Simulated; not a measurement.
# Sn: single points about a listed cell

Aim: see how energy, forces, stress and gap of Sn answer to further strains and shifts, swapped elements, other functionals. Nothing is relaxed unless a step says so.

Method: DFT PBE, scalar-relativistic, plane waves, PAW.

### Step 1. The starting structure

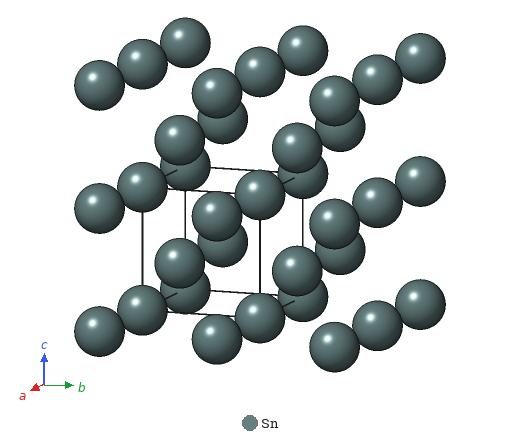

Start, viewed slightly off an axis; tin teal. 2×2×2 cells are drawn. Atoms on the faces are drawn again on the opposite ones. The cell drawn here is the conventional one.

As a file:

```xyz
1
Lattice="-1.8947 1.8947 1.8947 1.8947 -1.8947 1.8947 1.8947 1.8947 -1.8947" Properties=species:S:1:pos:R:3 pbc="T T T"
Sn    0.0000    0.0000    0.0000
```

The structure comes from the Materials Project (structure only).

### Step 2. One element swapped, cell strained: Sn → C, first probe

What differs from the listed cell: C takes all sites of Sn, and lengths are scaled by 0.728 as a first guess of the size; strain xx, yy, zz, yz, xz, xy = +2.2, +2.2, +2.2, +0.0, +0.0, +0.0 %.

Contents of input.yaml:

```yaml
crystal:
  lattice:
    - [-1.4092109454, 1.4092109454, 1.4092109454]
    - [1.4092109454, -1.4092109454, 1.4092109454]
    - [1.4092109454, 1.4092109454, -1.4092109454]
  atoms:
    - { symbol: C, position: [0.0, 0.0, 0.0] }
basis:
  ecutwfc: 420
kpoints:
  mp_grid: { grid: [8, 8, 8] }
hamiltonian:
  xc: pbe
scf:
  occupations: { method: gaussian, width: 0.1 }
output:
  forces: true
  stress: true
  eigenvalues: true
```

The program printed, cut to the lines that bear on the results:

```text
Warning: RAYON_NUM_THREADS=1 ignored (pool sized by the plan → 1); use --threads N
[...]
Pseudopotentials: kind: paw
Pseudopotential: C, paw, valence charge 4, recommended cutoff 420 eV (normal), C.paw
Functional definition: PBE
[...]
Crystal: 1 atoms, lattice volume = 11.194 Å³
Basis set: ecut = 420 eV, 225 PW (Γ), exchange–correlation on 36×36×36 points (8 copies of the dense FFT grid, shifted against one another)
Bands: 6, of which v1, the nominal top of the filled ones, is band 2 counted from 1 (1 counted from 0)
Symmetry: 48 space group operations
Space group: Im-3m (ITA 229), of the structure as read, at distance tolerance 2.2e-5 Å
k-points: 29 of 512
[...]
SCF iter   1: F=—  HF=-245.906634 eV  |F-HF|=—  |Δ(HF+E_count)|=         —  Δρ=2.70e-3  dr2=5.71e-4  ethr=1.77e-3  ⟨swp⟩=4.8  Hψ=1284  notcnv=0
[...]
SCF iter   6: F=-245.906580 eV  HF=-245.906580 eV  |F-HF|=7.25e-12  |Δ(HF+E_count)|=  2.85e-10  Δρ=4.04e-7  dr2=1.56e-11  ethr=1.99e-11  ⟨swp⟩=1.6  Hψ=563  notcnv=0
[...]
SCF converged after 6 iterations
Free energy (F): -245.906580 eV
[...]
E sigma→0 (E₀):  -245.905804 eV
Entropy (-TS):   -0.001551 eV (-1.551 meV/atom)
Fermi energy:    4.362524 eV
[...]
--- Forces (eV/Å), atoms counted from 1 ---
  atom   1  C      0.00000000    -0.00000000     0.00000000
[...]
--- Stress (GPa, compression-positive) ---
      -29.917165       0.000000       0.000000
        0.000000     -29.917165      -0.000000
       -0.000000       0.000000     -29.917165
  P = ⅓ Tr σ = -29.9172 GPa (-299.172 kbar)
--- Band table (eV; the first three rows and the last of 29) ---
  k-point 0: bands = ["-9.4606", "9.7620", "9.7620", "9.7620", "25.1683", "30.7382"]
[...]
```

Wall time 0.13 s (1 thread of an x86-64 CPU, shared host); peak memory 0.3 GiB.

### Step 3. One element swapped, cell strained: Sn → C

Changes to input.yaml since step 2:

```diff
@@ -10,3 +10,3 @@
 kpoints:
-  mp_grid: { grid: [8, 8, 8] }
+  mp_grid: { grid: [20, 20, 20] }
 hamiltonian:
```

The program printed, cut to the lines that bear on the results:

```text
Warning: RAYON_NUM_THREADS=1 ignored (pool sized by the plan → 1); use --threads N
[...]
Pseudopotentials: kind: paw
Pseudopotential: C, paw, valence charge 4, recommended cutoff 420 eV (normal), C.paw
Functional definition: PBE
[...]
Crystal: 1 atoms, lattice volume = 11.194 Å³
Basis set: ecut = 420 eV, 225 PW (Γ), exchange–correlation on 36×36×36 points (8 copies of the dense FFT grid, shifted against one another)
Bands: 6, of which v1, the nominal top of the filled ones, is band 2 counted from 1 (1 counted from 0)
Symmetry: 48 space group operations
Space group: Im-3m (ITA 229), of the structure as read, at distance tolerance 2.2e-5 Å
k-points: 256 of 8000
[...]
SCF iter   1: F=—  HF=-245.896615 eV  |F-HF|=—  |Δ(HF+E_count)|=         —  Δρ=2.14e-3  dr2=3.76e-4  ethr=1.77e-3  ⟨swp⟩=4.9  Hψ=11403  notcnv=0
[...]
SCF iter   6: F=-245.896561 eV  HF=-245.896561 eV  |F-HF|=3.75e-12  |Δ(HF+E_count)|=  7.21e-11  Δρ=2.90e-7  dr2=7.95e-12  ethr=6.20e-12  ⟨swp⟩=1.4  Hψ=4834  notcnv=0
[...]
SCF converged after 6 iterations
Free energy (F): -245.896561 eV
[...]
E sigma→0 (E₀):  -245.894644 eV
Entropy (-TS):   -0.003834 eV (-3.834 meV/atom)
Fermi energy:    4.490726 eV
[...]
--- Forces (eV/Å), atoms counted from 1 ---
  atom   1  C      0.00000000    -0.00000000     0.00000000
[...]
--- Stress (GPa, compression-positive) ---
      -31.223095       0.000000      -0.000000
        0.000000     -31.223095       0.000000
        0.000000       0.000000     -31.223095
  P = ⅓ Tr σ = -31.2231 GPa (-312.231 kbar)
--- Band table (eV; the first three rows and the last of 256) ---
  k-point 0: bands = ["-9.4634", "9.7565", "9.7565", "9.7565", "25.1664", "30.7331"]
[...]
```

Run time: 0.44 s. Hardware: 1 thread of an x86-64 CPU, shared host; peak memory 0.33 GiB.

### Step 4. A distortion of lower symmetry

The change: strain xx, yy, zz, yz, xz, xy = -2.3, -2.3, -2.3, +4.0, +4.0, +4.0 %.

Contents of input.yaml:

```yaml
crystal:
  lattice:
    - [-1.7003931682, 1.8519653137, 1.8519653137]
    - [1.8519653137, -1.7003931682, 1.8519653137]
    - [1.8519653137, 1.8519653137, -1.7003931682]
  atoms:
    - { symbol: Sn, position: [0.0, 0.0, 0.0] }
basis:
  ecutwfc: 420
kpoints:
  mp_grid: { grid: [15, 15, 15] }
hamiltonian:
  xc: pbe
scf:
  occupations: { method: gaussian, width: 0.1 }
output:
  forces: true
  stress: true
  eigenvalues: true
```

The program printed, cut to the lines that bear on the results:

```text
Warning: RAYON_NUM_THREADS=1 ignored (pool sized by the plan → 1); use --threads N
[...]
Pseudopotentials: kind: paw
Pseudopotential: Sn, paw, valence charge 14, recommended cutoff 420 eV (normal), Sn.paw
Functional definition: PBE
[...]
Crystal: 1 atoms, lattice volume = 25.283 Å³
Basis set: ecut = 420 eV, 477 PW (Γ), exchange–correlation on 48×48×48 points (8 copies of the dense FFT grid, shifted against one another)
Bands: 11, of which v1, the nominal top of the filled ones, is band 7 counted from 1 (6 counted from 0)
Symmetry: 12 space group operations
Space group: R-3m (ITA 166), of the structure as read, at distance tolerance 2.9e-5 Å
k-points: 344 of 3375
[...]
SCF iter   1: F=—  HF=-6024.072769 eV  |F-HF|=—  |Δ(HF+E_count)|=         —  Δρ=7.70e-4  dr2=7.31e-5  ethr=1.77e-3  ⟨swp⟩=5.0  Hψ=22396  notcnv=0
[...]
SCF iter   6: F=-6024.072403 eV  HF=-6024.072403 eV  |F-HF|=3.43e-9  |Δ(HF+E_count)|=   3.11e-8  Δρ=3.51e-6  dr2=1.95e-9  ethr=2.90e-10  ⟨swp⟩=2.6  Hψ=13811  notcnv=0
[...]
SCF converged after 6 iterations
Free energy (F): -6024.072403 eV
[...]
E sigma→0 (E₀):  -6024.070746 eV
Entropy (-TS):   -0.003315 eV (-3.315 meV/atom)
Fermi energy:    11.966992 eV
[...]
--- Forces (eV/Å), atoms counted from 1 ---
  atom   1  Sn     0.00000000     0.00000000     0.00000000
[...]
--- Stress (GPa, compression-positive) ---
        5.928840      -1.460926      -1.460926
       -1.460926       5.928840      -1.460926
       -1.460926      -1.460926       5.928840
  P = ⅓ Tr σ = 5.9288 GPa (59.288 kbar)
--- Band table (eV; the first three rows and the last of 344) ---
  k-point 0: bands = ["-9.7147", "-9.7147", "-9.5802", "-9.4717", "-9.4717", "0.3137", "19.2650", "20.5984", "20.5984", "24.0224", "24.0224"]
[...]
```

Run time: 1.6 s. Hardware: 1 thread of an x86-64 CPU, shared host; peak memory 0.43 GiB.

### Step 5. Substitution of an element, cell strained: Sn → Ge, first probe

Against the listed cell: Ge takes all sites of Sn, and lengths are scaled by 0.918 as a first guess of the size; strain xx, yy, zz, yz, xz, xy = -3.8, -3.8, -3.8, +0.0, +0.0, +0.0 %.

Contents of input.yaml:

```yaml
crystal:
  lattice:
    - [-1.6724580128, 1.6724580128, 1.6724580128]
    - [1.6724580128, -1.6724580128, 1.6724580128]
    - [1.6724580128, 1.6724580128, -1.6724580128]
  atoms:
    - { symbol: Ge, position: [0.0, 0.0, 0.0] }
basis:
  ecutwfc: 420
kpoints:
  mp_grid: { grid: [8, 8, 8] }
hamiltonian:
  xc: pbe
scf:
  occupations: { method: gaussian, width: 0.1 }
output:
  forces: true
  stress: true
  eigenvalues: true
```

The program printed, cut to the lines that bear on the results:

```text
Warning: RAYON_NUM_THREADS=1 ignored (pool sized by the plan → 1); use --threads N
[...]
Pseudopotentials: kind: paw
Pseudopotential: Ge, paw, valence charge 14, recommended cutoff 420 eV (normal), Ge.paw
Functional definition: PBE
[...]
Crystal: 1 atoms, lattice volume = 18.712 Å³
Basis set: ecut = 420 eV, 369 PW (Γ), exchange–correlation on 40×40×40 points (8 copies of the dense FFT grid, shifted against one another)
Bands: 11, of which v1, the nominal top of the filled ones, is band 7 counted from 1 (6 counted from 0)
Symmetry: 48 space group operations
Space group: Im-3m (ITA 229), of the structure as read, at distance tolerance 2.7e-5 Å
k-points: 29 of 512
[...]
SCF iter   1: F=—  HF=-4294.627644 eV  |F-HF|=—  |Δ(HF+E_count)|=         —  Δρ=8.97e-4  dr2=5.93e-5  ethr=1.77e-3  ⟨swp⟩=5.0  Hψ=1738  notcnv=0
[...]
SCF iter   6: F=-4294.627586 eV  HF=-4294.627586 eV  |F-HF|=1.38e-10  |Δ(HF+E_count)|=   1.59e-9  Δρ=5.78e-7  dr2=7.04e-11  ethr=5.64e-11  ⟨swp⟩=2.2  Hψ=1054  notcnv=0
[...]
SCF converged after 6 iterations
Free energy (F): -4294.627586 eV
[...]
E sigma→0 (E₀):  -4294.625633 eV
Entropy (-TS):   -0.003907 eV (-3.907 meV/atom)
Fermi energy:    11.170679 eV
[...]
--- Forces (eV/Å), atoms counted from 1 ---
  atom   1  Ge    -0.00000000    -0.00000000     0.00000000
[...]
--- Stress (GPa, compression-positive) ---
        2.140343       0.000000      -0.000000
       -0.000000       2.140343       0.000000
       -0.000000      -0.000000       2.140343
  P = ⅓ Tr σ = 2.1403 GPa (21.403 kbar)
--- Band table (eV; the first three rows and the last of 29) ---
  k-point 0: bands = ["-13.5269", "-13.5269", "-13.5269", "-13.4389", "-13.4389", "-2.0003", "20.4759", "20.4759", "20.4759", "26.1252", "26.1252"]
[...]
```

It took 0.21 s on 1 thread of an x86-64 CPU, shared host; peak memory 0.32 GiB.

### Step 6. Substitution of an element, cell strained: Sn → Ge

Changes to input.yaml since step 5:

```diff
@@ -10,3 +10,3 @@
 kpoints:
-  mp_grid: { grid: [8, 8, 8] }
+  mp_grid: { grid: [18, 18, 18] }
 hamiltonian:
```

The program printed, cut to the lines that bear on the results:

```text
Warning: RAYON_NUM_THREADS=1 ignored (pool sized by the plan → 1); use --threads N
[...]
Pseudopotentials: kind: paw
Pseudopotential: Ge, paw, valence charge 14, recommended cutoff 420 eV (normal), Ge.paw
Functional definition: PBE
[...]
Crystal: 1 atoms, lattice volume = 18.712 Å³
Basis set: ecut = 420 eV, 369 PW (Γ), exchange–correlation on 40×40×40 points (8 copies of the dense FFT grid, shifted against one another)
Bands: 11, of which v1, the nominal top of the filled ones, is band 7 counted from 1 (6 counted from 0)
Symmetry: 48 space group operations
Space group: Im-3m (ITA 229), of the structure as read, at distance tolerance 2.7e-5 Å
k-points: 195 of 5832
[...]
SCF iter   1: F=—  HF=-4294.640568 eV  |F-HF|=—  |Δ(HF+E_count)|=         —  Δρ=7.13e-4  dr2=1.81e-5  ethr=1.77e-3  ⟨swp⟩=5.1  Hψ=11673  notcnv=0
[...]
SCF iter   6: F=-4294.640496 eV  HF=-4294.640496 eV  |F-HF|=3.28e-9  |Δ(HF+E_count)|=   4.10e-8  Δρ=3.11e-6  dr2=1.87e-9  ethr=3.99e-10  ⟨swp⟩=2.5  Hψ=7542  notcnv=0
[...]
SCF converged after 6 iterations
Free energy (F): -4294.640496 eV
[...]
E sigma→0 (E₀):  -4294.638524 eV
Entropy (-TS):   -0.003944 eV (-3.944 meV/atom)
Fermi energy:    11.229569 eV
[...]
--- Forces (eV/Å), atoms counted from 1 ---
  atom   1  Ge    -0.00000000     0.00000000    -0.00000000
[...]
--- Stress (GPa, compression-positive) ---
        2.218285       0.000000       0.000000
        0.000000       2.218285      -0.000000
       -0.000000      -0.000000       2.218285
  P = ⅓ Tr σ = 2.2183 GPa (22.183 kbar)
--- Band table (eV; the first three rows and the last of 195) ---
  k-point 0: bands = ["-13.5202", "-13.5202", "-13.5202", "-13.4324", "-13.4324", "-1.9983", "20.4788", "20.4788", "20.4788", "26.1249", "26.1249"]
[...]
```

It took 0.71 s on 1 thread of an x86-64 CPU, shared host; peak memory 0.37 GiB.

### Step 7. A distortion of lower symmetry

What differs from the listed cell: strain xx, yy, zz, yz, xz, xy = -1.5, -4.5, -1.5, +1.6, +0.3, -1.6 %.

Contents of input.yaml:

```yaml
crystal:
  lattice:
    - [-1.891866681, 1.8702676503, 1.891866681]
    - [1.90221148, -1.8101314015, 1.8420752312]
    - [1.8317304323, 1.7499951528, -1.8317304323]
  atoms:
    - { symbol: Sn, position: [0.0, 0.0, 0.0] }
basis:
  ecutwfc: 420
kpoints:
  mp_grid: { grid: [14, 14, 14] }
hamiltonian:
  xc: pbe
scf:
  occupations: { method: gaussian, width: 0.1 }
output:
  forces: true
  stress: true
  eigenvalues: true
```

The program printed, cut to the lines that bear on the results:

```text
Warning: RAYON_NUM_THREADS=1 ignored (pool sized by the plan → 1); use --threads N
[...]
Pseudopotentials: kind: paw
Pseudopotential: Sn, paw, valence charge 14, recommended cutoff 420 eV (normal), Sn.paw
Functional definition: PBE
[...]
Crystal: 1 atoms, lattice volume = 25.224 Å³
Basis set: ecut = 420 eV, 499 PW (Γ), exchange–correlation on 48×48×48 points (8 copies of the dense FFT grid, shifted against one another)
Bands: 11, of which v1, the nominal top of the filled ones, is band 7 counted from 1 (6 counted from 0)
Symmetry: 4 space group operations
Space group: C2/m (ITA 12), of the structure as read, at distance tolerance 2.9e-5 Å
k-points: 744 of 2744
[...]
SCF iter   1: F=—  HF=-6024.102237 eV  |F-HF|=—  |Δ(HF+E_count)|=         —  Δρ=6.54e-4  dr2=4.47e-5  ethr=1.77e-3  ⟨swp⟩=5.0  Hψ=48181  notcnv=0
[...]
SCF iter   6: F=-6024.101887 eV  HF=-6024.101887 eV  |F-HF|=3.27e-9  |Δ(HF+E_count)|=   5.96e-8  Δρ=3.37e-6  dr2=2.35e-9  ethr=4.93e-10  ⟨swp⟩=3.3  Hψ=32638  notcnv=0
[...]
SCF converged after 6 iterations
Free energy (F): -6024.101887 eV
[...]
E sigma→0 (E₀):  -6024.100449 eV
Entropy (-TS):   -0.002875 eV (-2.875 meV/atom)
Fermi energy:    12.010422 eV
[...]
--- Forces (eV/Å), atoms counted from 1 ---
  atom   1  Sn     0.00000000     0.00000000     0.00000000
[...]
--- Stress (GPa, compression-positive) ---
        5.614494       1.421945      -0.462030
        1.421945       5.099572      -1.421945
       -0.462030      -1.421945       5.614494
  P = ⅓ Tr σ = 5.4429 GPa (54.429 kbar)
--- Band table (eV; the first three rows and the last of 744) ---
  k-point 0: bands = ["-9.6465", "-9.6050", "-9.5877", "-9.4478", "-9.4273", "0.3560", "20.3120", "20.4603", "21.1512", "23.9395", "24.3162"]
[...]
```

Wall time 3.4 s (1 thread of an x86-64 CPU, shared host); peak memory 0.54 GiB.

### Step 8. Functional and cell changed: r2SCAN

What differs from the listed cell: strain xx, yy, zz, yz, xz, xy = -2.2, -2.2, -2.2, +0.0, +0.0, +0.0 %.

Contents of input.yaml:

```yaml
crystal:
  lattice:
    - [-1.8536515538, 1.8536515538, 1.8536515538]
    - [1.8536515538, -1.8536515538, 1.8536515538]
    - [1.8536515538, 1.8536515538, -1.8536515538]
  atoms:
    - { symbol: Sn, position: [0.0, 0.0, 0.0] }
basis:
  ecutwfc: 500
kpoints:
  mp_grid: { grid: [16, 16, 16] }
hamiltonian:
  xc: r2scan
scf:
  occupations: { method: gaussian, width: 0.1 }
output:
  forces: true
  stress: true
  eigenvalues: true
```

The program printed, cut to the lines that bear on the results:

```text
Warning: RAYON_NUM_THREADS=1 ignored (pool sized by the plan → 1); use --threads N
[...]
Pseudopotentials: kind: paw
Pseudopotential: Sn, paw, valence charge 14, recommended cutoff 500 eV (meta_gga), Sn.paw
Functional definition: r2SCAN
[...]
Crystal: 1 atoms, lattice volume = 25.477 Å³
Basis set: ecut = 500 eV, 627 PW (Γ), exchange–correlation on 96×96×96 points (64 copies of the dense FFT grid, shifted against one another)
Bands: 11, of which v1, the nominal top of the filled ones, is band 7 counted from 1 (6 counted from 0)
Symmetry: 48 space group operations
Space group: Im-3m (ITA 229), of the structure as read, at distance tolerance 2.9e-5 Å
k-points: 145 of 4096
[...]
SCF iter   1: F=—  HF=-6038.364868 eV  |F-HF|=—  |Δ(HF+E_count)|=         —  Δρ=5.03e-3  dr2=2.70e-3  dr2_τ=4.32e-4  ethr=1.77e-3  ⟨swp⟩=5.0  Hψ=9548  notcnv=0
[...]
SCF iter   6: F=-6038.374444 eV  HF=-6038.374444 eV  |F-HF|=3.15e-7  |Δ(HF+E_count)|=   2.08e-6  Δρ=2.24e-5  dr2=9.62e-8  dr2_τ=3.88e-9  ethr=7.14e-10  ⟨swp⟩=8.1  Hψ=8588  notcnv=0
[...]
SCF converged after 6 iterations
Free energy (F): -6038.374444 eV
[...]
E sigma→0 (E₀):  -6038.372328 eV
Entropy (-TS):   -0.004232 eV (-4.232 meV/atom)
Fermi energy:    11.762816 eV
[...]
--- Forces (eV/Å), atoms counted from 1 ---
  atom   1  Sn    -0.00000000     0.00000000    -0.00000000
[...]
--- Stress (GPa, compression-positive) ---
        3.442835      -0.000000      -0.000000
       -0.000000       3.442835      -0.000000
        0.000000      -0.000000       3.442835
  P = ⅓ Tr σ = 3.4428 GPa (34.428 kbar)
--- Band table (eV; the first three rows and the last of 145) ---
  k-point 0: bands = ["-10.5852", "-10.5852", "-10.5852", "-10.4041", "-10.4041", "-0.3691", "20.8948", "20.8948", "20.8949", "24.7883", "24.7883"]
[...]
```

Wall time 1.5 s (1 thread of an x86-64 CPU, shared host); peak memory 0.45 GiB.

### Step 9. Substitution of an element, cell strained: Sn → Pb, first probe

Against the listed cell: Pb takes all sites of Sn, and lengths are scaled by 1.030 as a first guess of the size; strain xx, yy, zz, yz, xz, xy = -2.4, -2.4, -2.4, +0.0, +0.0, +0.0 %.

Contents of input.yaml:

```yaml
crystal:
  lattice:
    - [-1.9043910383, 1.9043910383, 1.9043910383]
    - [1.9043910383, -1.9043910383, 1.9043910383]
    - [1.9043910383, 1.9043910383, -1.9043910383]
  atoms:
    - { symbol: Pb, position: [0.0, 0.0, 0.0] }
basis:
  ecutwfc: 420
kpoints:
  mp_grid: { grid: [6, 6, 6] }
hamiltonian:
  xc: pbe
scf:
  occupations: { method: gaussian, width: 0.1 }
output:
  forces: true
  stress: true
  eigenvalues: true
```

The program printed, cut to the lines that bear on the results:

```text
[...]
SCF converged after 6 iterations
Free energy (F): -11906.296504 eV
[...]
E sigma→0 (E₀):  -11906.295659 eV
Entropy (-TS):   -0.001691 eV (-1.691 meV/atom)
Fermi energy:    12.520504 eV
[...]
--- Forces (eV/Å), atoms counted from 1 ---
  atom   1  Pb    -0.00000000     0.00000000     0.00000000
[...]
--- Stress (GPa, compression-positive) ---
        7.736735       0.000000      -0.000000
       -0.000000       7.736735       0.000000
        0.000000       0.000000       7.736735
  P = ⅓ Tr σ = 7.7367 GPa (77.367 kbar)
--- Band table (eV; the first three rows and the last of 16) ---
  k-point 0: bands = ["-4.8296", "-4.8296", "-4.8296", "-4.5184", "-4.5184", "-0.0096", "20.9375", "20.9375", "20.9375", "23.6324", "23.6324"]
[...]
```

Wall time 0.21 s (1 thread of an x86-64 CPU, shared host); peak memory 0.33 GiB.

### Step 10. One element swapped, cell strained: Sn → Pb

Changes to input.yaml since step 9:

```diff
@@ -10,3 +10,3 @@
 kpoints:
-  mp_grid: { grid: [6, 6, 6] }
+  mp_grid: { grid: [16, 16, 16] }
 hamiltonian:
```

The program printed, cut to the lines that bear on the results:

```text
Warning: RAYON_NUM_THREADS=1 ignored (pool sized by the plan → 1); use --threads N
[...]
Pseudopotentials: kind: paw
Pseudopotential: Pb, paw, valence charge 14, recommended cutoff 420 eV (normal), Pb.paw
Functional definition: PBE
[...]
Crystal: 1 atoms, lattice volume = 27.627 Å³
Basis set: ecut = 420 eV, 555 PW (Γ), exchange–correlation on 48×48×48 points (8 copies of the dense FFT grid, shifted against one another)
Bands: 11, of which v1, the nominal top of the filled ones, is band 7 counted from 1 (6 counted from 0)
Symmetry: 48 space group operations
Space group: Im-3m (ITA 229), of the structure as read, at distance tolerance 3.0e-5 Å
k-points: 145 of 4096
[...]
SCF iter   1: F=—  HF=-11906.282779 eV  |F-HF|=—  |Δ(HF+E_count)|=         —  Δρ=4.42e-4  dr2=2.30e-5  ethr=1.77e-3  ⟨swp⟩=5.7  Hψ=10724  notcnv=0
[...]
SCF iter   6: F=-11906.282416 eV  HF=-11906.282417 eV  |F-HF|=3.88e-8  |Δ(HF+E_count)|=   4.80e-8  Δρ=1.02e-5  dr2=3.18e-8  ethr=7.14e-10  ⟨swp⟩=5.6  Hψ=6943  notcnv=0
[...]
SCF converged after 6 iterations
Free energy (F): -11906.282416 eV
[...]
E sigma→0 (E₀):  -11906.281014 eV
Entropy (-TS):   -0.002805 eV (-2.805 meV/atom)
Fermi energy:    12.467977 eV
[...]
--- Forces (eV/Å), atoms counted from 1 ---
  atom   1  Pb    -0.00000000     0.00000000    -0.00000000
[...]
--- Stress (GPa, compression-positive) ---
        7.896480      -0.000000      -0.000000
        0.000000       7.896480       0.000000
       -0.000000      -0.000000       7.896480
  P = ⅓ Tr σ = 7.8965 GPa (78.965 kbar)
--- Band table (eV; the first three rows and the last of 145) ---
  k-point 0: bands = ["-4.8240", "-4.8240", "-4.8240", "-4.5135", "-4.5135", "-0.0069", "20.9397", "20.9397", "20.9397", "23.6347", "23.6347"]
[...]
```

Run time: 0.79 s. Hardware: 1 thread of an x86-64 CPU, shared host; peak memory 0.38 GiB.

### Step 11. Results

```
step                                                case  energy (meV/atom)  pressure (GPa)  largest force (eV/Å)  gap on the mesh (eV)
   3          one element swapped, cell strained: Sn → C                n/a           -31.2                  0.00                  0.00
   4                      a distortion of lower symmetry               +0.0             5.9                  0.00                  0.00
   6  substitution of an element, cell strained: Sn → Ge                n/a             2.2                  0.00                  0.00
   7                      a distortion of lower symmetry             -29.7*             5.4                  0.00                  0.00
   8                 functional and cell changed: r2SCAN                n/a             3.4                  0.00                  0.00
  10         one element swapped, cell strained: Sn → Pb                n/a             7.9                  0.00                  0.00
```

Energies are counted from step 4, with the smearing taken to zero; a star marks another k mesh, which can shift energies by itself, so starred rows don't rank against the others. Other atoms or functionals have another zero of energy (n/a). A gap of 0.00 means none on the mesh at this level.

In words: The distorted cells of the listed formula and level show no gap on the mesh. The runs treat Pb without spin-orbit coupling.
